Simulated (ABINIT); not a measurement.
# Bands of SiC along high-symmetry lines

Moissanite 3C (SiC) in the cubic space group F4̄3m, with a = 4.358 Å. The plot shows bands computed with PBE in ABINIT (a plane-wave cutoff of 1007 eV). Dots are the computed points. Zero is the top of the valence band.

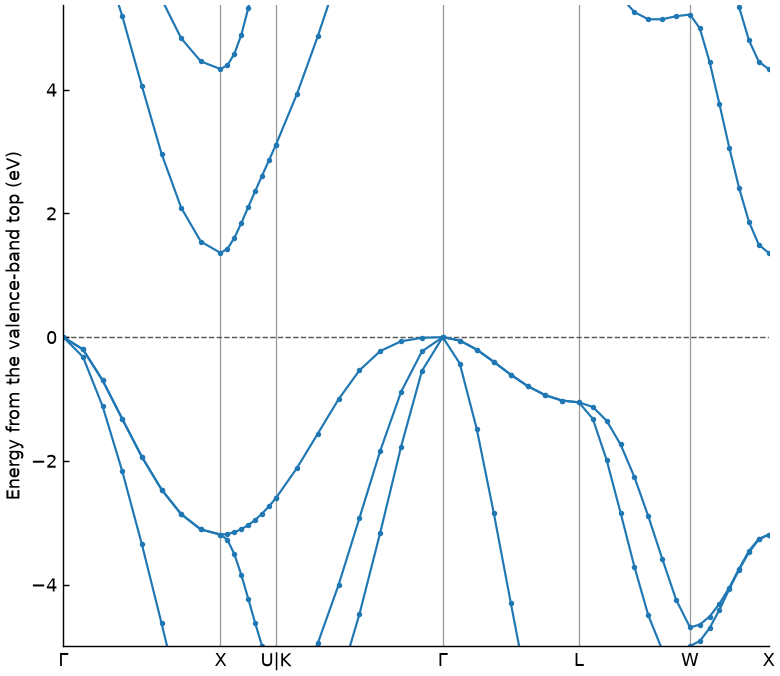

## Exercises

1. Where on the path does the valence band peak?
2. Where is the bottom of the conduction band?
3. Is the gap on this path direct, and how large is it?

## Answers

1. At Γ.
2. At X.
3. Indirect, 1.36 eV; the smallest vertical gap is 4.55 eV.

Gaps from PBE tend to fall short of measured ones, often by a third or more.

Measured cost of this study's runs, whether or not they are used above (ABINIT, PBE, SiC, 2 atoms, cutoff 37 Ha), all on 4 MPI ranks of Arm Neoverse V1, shared host:

| run | k-mesh | wall time |
| --- | --- | --- |
| SCF | 8×8×8 | 4.2 s |
| bands | – | 4 s |

Each time is that of one step. Some steps read the files of earlier runs, which need not all be listed here.
